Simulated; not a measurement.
**Single-point calculation, with input and output: Cs₂KYCl₆**

Cs₂KYCl₆ (Fm-3m, 10 atoms in the cell), computed with DFT PBE, scalar-relativistic, plane waves, PAW, no spin polarisation.

The structure derives from a Materials Project entry.

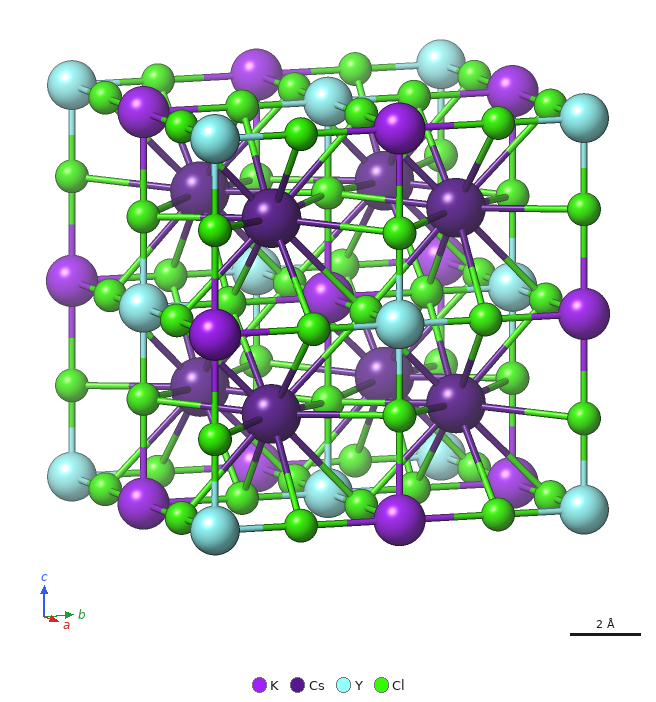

*The structure as given in the input (ball-and-stick view of the cell 4 times as large as that of the calculation, set on its symmetry axes, seen slightly off an axis). An atom can appear more than once, as a periodic image.*

### Key numbers

```tsv
quantity	value
outcome	converged
space group (tolerance 0.01 Å)	Fm-3m (225)
electrons treated	80
free energy	−23226.7932 eV
Fermi energy	3.662 eV
gap on the k-point mesh	5.11 eV
pressure	−0.12 GPa
largest force (length of the vector)	0.041 eV/Å
hardware	2 threads of Arm Neoverse N1, 98 GiB of memory available, shared host
wall time	48 s (CPU time 94 s)
peak memory	0.68 GiB
```

### The input
```yaml
crystal:
  lattice:
    - [0.0, 5.677466, 5.677466]
    - [5.677466, 0.0, 5.677466]
    - [5.677466, 5.677466, 0.0]
  atoms:
    - { symbol: K, position: [0.5, 0.5, 0.5] }
    - { symbol: Cs, position: [0.75, 0.75, 0.75] }
    - { symbol: Cs, position: [0.25, 0.25, 0.25] }
    - { symbol: "Y", position: [0.0, 0.0, 0.0] }
    - { symbol: Cl, position: [0.767081, 0.232919, 0.232919] }
    - { symbol: Cl, position: [0.232919, 0.232919, 0.767081] }
    - { symbol: Cl, position: [0.232919, 0.767081, 0.767081] }
    - { symbol: Cl, position: [0.232919, 0.767081, 0.232919] }
    - { symbol: Cl, position: [0.767081, 0.232919, 0.767081] }
    - { symbol: Cl, position: [0.767081, 0.767081, 0.232919] }
basis:
  ecutwfc: 420
  fft_grid_basis: typed
kpoints:
  mp_grid: { grid: [4, 4, 4] }
hamiltonian:
  xc: pbe
  pseudopotentials: { kind: paw }
scf:
  occupations: { method: gaussian, width: 0.05 }
output:
  forces: true
  stress: true
  eigenvalues: true
  bader: true
  write_density: true
  volumetric_format: npy
  elf: true
```

Run as:
```bash
dft run input.yaml --threads 2 --pin off --max-ram 4096MiB --backend cpu --events-out ev --progress --plain --runs-dir out
```

### What the program printed
```
Engine: dft, aarch64-unknown-linux-gnu
Pseudopotentials: kind: paw
Pseudopotential: K, paw, valence charge 9, recommended cutoff 420 eV (normal), K.paw
Pseudopotential: Cs, paw, valence charge 9, recommended cutoff 420 eV (normal), Cs.paw
Pseudopotential: Y, paw, valence charge 11, recommended cutoff 420 eV (normal), Y.paw
Pseudopotential: Cl, paw, valence charge 7, recommended cutoff 420 eV (normal), Cl.paw
Functional definition: PBE
  parameter kappa = 0.804
  parameter beta = 0.06672455060314922
  exchange = pbe_x(kappa = kappa, mu = beta*pi^2/3)
  correlation = pbe_c(beta = beta)
Crystal: 10 atoms, lattice volume = 366.011 Å³
Basis set: ecut = 420 eV, 7239 PW (Γ), exchange–correlation on 108×108×108 points (8 copies of the dense FFT grid, shifted against one another)
Bands: 50, of which v1, the nominal top of the filled ones, is band 40 counted from 1 (39 counted from 0)
Symmetry: 48 space group operations
Space group: Fm-3m (ITA 225), of the structure as read, at distance tolerance 7.2e-5 Å
k-points: 8 of 64
Non-local potential: K, projectors of the file, l = 0: 3, l = 1: 2, l = 2: 2
Non-local potential: Cs, projectors of the file, l = 0: 3, l = 1: 2, l = 2: 2, l = 3: 2
Non-local potential: Y, projectors of the file, l = 0: 3, l = 1: 2, l = 2: 2, l = 3: 1
Non-local potential: Cl, projectors of the file, l = 0: 2, l = 1: 2, l = 2: 2
PAW form: soft (Blöchl's): semilocal exchange-correlation on the pseudo side does not see the compensation charge
PAW one-centre angular grid: K, 110 points (default); XC on 64 Gauss nodes
PAW one-centre angular grid: Cs, 194 points (default); XC on 64 Gauss nodes
PAW one-centre angular grid: Y, 590 points (default); XC on 64 Gauss nodes
PAW one-centre angular grid: Cl, 110 points (default); XC on 64 Gauss nodes
Initial density: superposition of atomic densities (neutral atoms: chi_scale 0, normalization atom), corrected by the library's trained network
Initial wavefunctions: pseudopotential atomic-orbital guess
Functional: x = pbe(κ = 0.804, μ = 0.2195149727645171), c = pbe(β = 0.06672455060314922)
SCF iter   1: F=—  HF=-23226.789846 eV  |F-HF|=—  |Δ(HF+E_count)|=         —  Δρ=3.21e-4  dr2=7.83e-4  ethr=1.77e-3  ⟨swp⟩=10.0  Hψ=1835  notcnv=0  defer=1
preconditioner: auto → Resta (q_TF=auto, 2.118 Å⁻¹)  ε∞=2.9  [insulator: Δε(μ)=5.107 eV  Ē_g=11.364 eV  σ=0.050 eV  W_gap=1.00  n_scr=58 (ndim 8)  ℏωp=15.8 eV  f_vac=0.079  D(μ)=0.00/eV (n_scr^D=0)  ε∞_Penn≈2.9]
SCF iter   2: F=—  HF=-23226.793189 eV  |F-HF|=—  |Δ(HF+E_count)|=   3.34e-3  Δρ=1.70e-4  dr2=1.72e-4  ethr=9.79e-7  ⟨swp⟩=3.0  Hψ=987  notcnv=0  defer=4
SCF iter   3: F=—  HF=-23226.793227 eV  |F-HF|=—  |Δ(HF+E_count)|=   3.82e-5  Δρ=6.90e-5  dr2=2.40e-5  ethr=2.15e-7  ⟨swp⟩=2.0  Hψ=603  notcnv=0  defer=4
SCF iter   4: F=—  HF=-23226.793150 eV  |F-HF|=—  |Δ(HF+E_count)|=   7.67e-5  Δρ=2.76e-5  dr2=2.82e-6  ethr=3.00e-8  ⟨swp⟩=2.0  Hψ=577  notcnv=0  defer=4
SCF iter   5: F=—  HF=-23226.793156 eV  |F-HF|=—  |Δ(HF+E_count)|=   5.60e-6  Δρ=5.49e-6  dr2=1.86e-7  ethr=3.52e-9  ⟨swp⟩=2.0  Hψ=646  notcnv=0  defer=4
SCF iter   6: F=-23226.793156 eV  HF=-23226.793156 eV  |F-HF|=3.85e-9  |Δ(HF+E_count)|=   1.95e-7  Δρ=1.10e-6  dr2=5.59e-9  ethr=1.25e-10  ⟨swp⟩=12.6  Hψ=1986  notcnv=0
SCF 1 converged in 6 iterations: F = -23226.793156 eV  dr2 = 5.59e-9
  greatest PAW one-centre occupation: 0.993 electrons in one spin orbital (limit 2), on the Y atom at site 3 (counted from 0), in its partial waves of l = 0
```

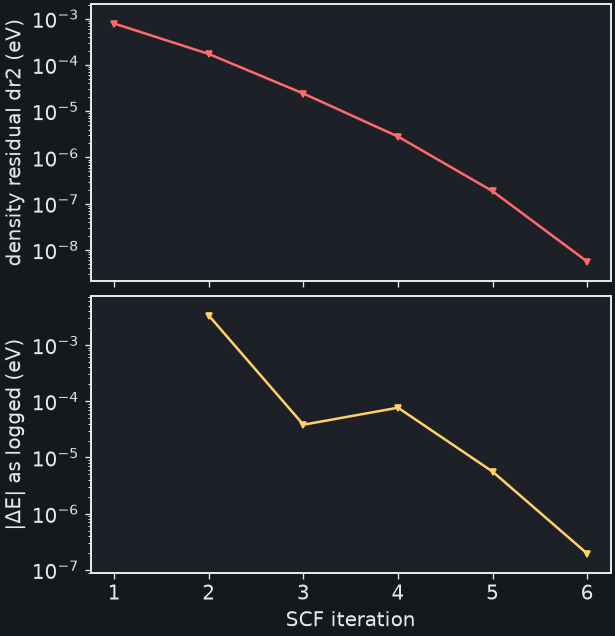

*Convergence of the self-consistent field: density residual dr2 and size of the energy change against the SCF iteration.*

The residual falls at every step.

```
SCF converged after 6 iterations
Free energy (F): -23226.793156 eV
Harris-Foulkes:  -23226.793156 eV  (|F-HF|=3.85e-9)
Internal energy: -23226.793156 eV  (E = F + TS)
E sigma→0 (E₀):  -23226.793156 eV
Fermi energy:    3.661663 eV
--- Per-component energies (eV) ---
  E_band       = -564.442385
  E_kinetic    = 1810.552525
  E_local      = -3926.349090  (includes V_loc(G=0)·N_el)
  E_nonlocal   = 292.614257
  E_hartree    = 1357.944622
  E_xc         = -1302.896128
  E_vxc        = -1352.552586  (∫ρ·V_xc dr)
  E_paw        = -17696.290156  (= ΣΔE_a)
  E_vpaw       = -104.596602  (= ΣTr[D̂ρ^β])
  E_aug_tail   = 0.000535  (compensation charges beyond the density's cutoff)
  E_ewald      = -3762.369722
  E_smearing   = -0.000000  (= −TS)
  E_closure    = 0.000000  (closes the sum)
  Σ components = -23226.793156   (vs F -23226.793156, Δ=0.00e0)
--- Forces (eV/Å), atoms counted from 1 ---
  atom   1  K      0.00000000    -0.00000000     0.00000000
  atom   2  Cs    -0.00000000     0.00000000     0.00000000
  atom   3  Cs     0.00000000    -0.00000000     0.00000000
  atom   4  Y     -0.00000000     0.00000000     0.00000000
  atom   5  Cl    -0.04050201    -0.00000000     0.00000000
  atom   6  Cl     0.00000000    -0.00000000    -0.04050201
  atom   7  Cl     0.04050201     0.00000000     0.00000000
  atom   8  Cl     0.00000000    -0.04050201    -0.00000000
  atom   9  Cl    -0.00000000     0.04050201     0.00000000
  atom  10  Cl     0.00000000    -0.00000000     0.04050201
  max |Σ_I F_I| component: 4.16e-17 eV/Å
--- Stress (GPa, compression-positive) ---
       -0.123322       0.000000      -0.000000
        0.000000      -0.123322       0.000000
       -0.000000      -0.000000      -0.123322
  P = ⅓ Tr σ = -0.1233 GPa (-1.233 kbar)
--- Band table (eV; the first three rows and the last of 8) ---
  k-point 0: bands = ["-39.3352", "-26.1066", "-19.3799", "-19.3799", "-19.3799", "-18.2097", "-18.2054", "-11.5510", "-11.3082", "-11.3082", "-11.2893", "-11.2893", "-11.2893", "-9.5642", "-9.5642", "-9.5642", "-5.0505", "-5.0505", "-5.0505", "-4.9991", "-4.9991", "-4.9991", "-1.0874", "-0.3510", "-0.3510", "-0.1698", "-0.1698", "-0.1698", "-0.0667", "-0.0667", "-0.0667", "0.6680", "0.6680", "0.6680", "0.8785", "0.8785", "0.8785", "1.1073", "1.1073", "1.1073", "6.2155", "6.3045", "6.3045", "6.3045", "7.5264", "7.5264", "7.9300", "7.9300", "7.9300", "8.2811"]
  k-point 1: bands = ["-39.3352", "-26.1066", "-19.3800", "-19.3799", "-19.3799", "-18.2090", "-18.2060", "-11.5624", "-11.3610", "-11.3610", "-11.2755", "-11.2340", "-11.2340", "-9.5744", "-9.5677", "-9.5677", "-5.0376", "-5.0376", "-5.0223", "-5.0012", "-5.0012", "-4.9875", "-0.9573", "-0.3408", "-0.3408", "-0.1986", "-0.1648", "-0.1249", "-0.1249", "-0.0231", "-0.0231", "0.5777", "0.5777", "0.6409", "0.7120", "0.8291", "0.8291", "1.0250", "1.0250", "1.0556", "6.3874", "6.4233", "6.4233", "6.6864", "7.8249", "7.8249", "7.9818", "8.1574", "8.1574", "8.5138"]
  k-point 2: bands = ["-39.3352", "-26.1066", "-19.3800", "-19.3799", "-19.3799", "-18.2074", "-18.2073", "-11.5731", "-11.3856", "-11.3856", "-11.2625", "-11.2069", "-11.2069", "-9.5847", "-9.5713", "-9.5713", "-5.0155", "-5.0155", "-5.0124", "-5.0124", "-4.9862", "-4.9831", "-0.7813", "-0.3314", "-0.3314", "-0.3096", "-0.1766", "-0.0594", "-0.0594", "0.0233", "0.0233", "0.3646", "0.4661", "0.4661", "0.7756", "0.7918", "0.7918", "0.9328", "0.9328", "0.9843", "6.4725", "6.5371", "6.5371", "7.5834", "7.5928", "8.3635", "8.3635", "8.4098", "8.4098", "8.7216"]
  k-point 7: bands = ["-39.3352", "-26.1066", "-19.3800", "-19.3800", "-19.3799", "-18.2073", "-18.2073", "-11.5369", "-11.3518", "-11.3483", "-11.2928", "-11.2928", "-11.2209", "-9.5757", "-9.5635", "-9.5635", "-5.0097", "-5.0051", "-5.0035", "-5.0035", "-4.9819", "-4.9796", "-0.7926", "-0.6033", "-0.3385", "-0.2002", "-0.2002", "-0.0473", "0.0247", "0.0449", "0.0449", "0.5368", "0.5368", "0.5986", "0.6508", "0.6508", "0.6761", "0.7569", "0.9668", "0.9668", "6.5322", "6.5322", "6.7111", "7.7298", "8.1516", "8.1516", "8.4486", "8.5311", "8.7016", "8.7016"]
--- Bader charges: 10 sites ---
  site symbol  charge [e]  shift [e]
     0      K      0.8431     0.0000
     1     Cs      0.8991     0.0000
     2     Cs      0.8991     0.0000
     3      Y      2.1130     0.0001
     4     Cl     -0.7924     0.0000
     5     Cl     -0.7924     0.0000
     6     Cl     -0.7924     0.0000
     7     Cl     -0.7924     0.0000
     8     Cl     -0.7924     0.0000
     9     Cl     -0.7924     0.0000
  estimated error of the sums over rays = 4.5e-4 e
```

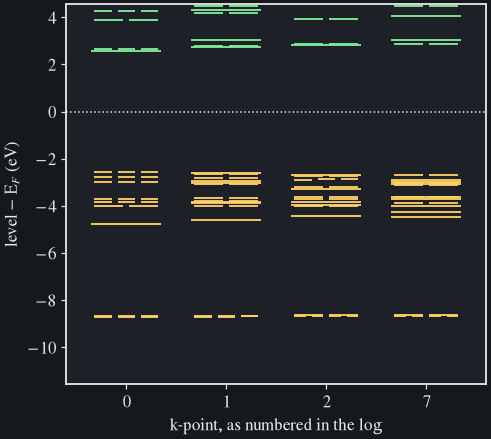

*Kohn–Sham levels near the Fermi level (dotted) at the few k-points that the log prints; levels within 0.02 eV of each other stand side by side.*

Among these points the highest filled and lowest empty levels are 5.11 eV apart, which is the gap on the mesh.
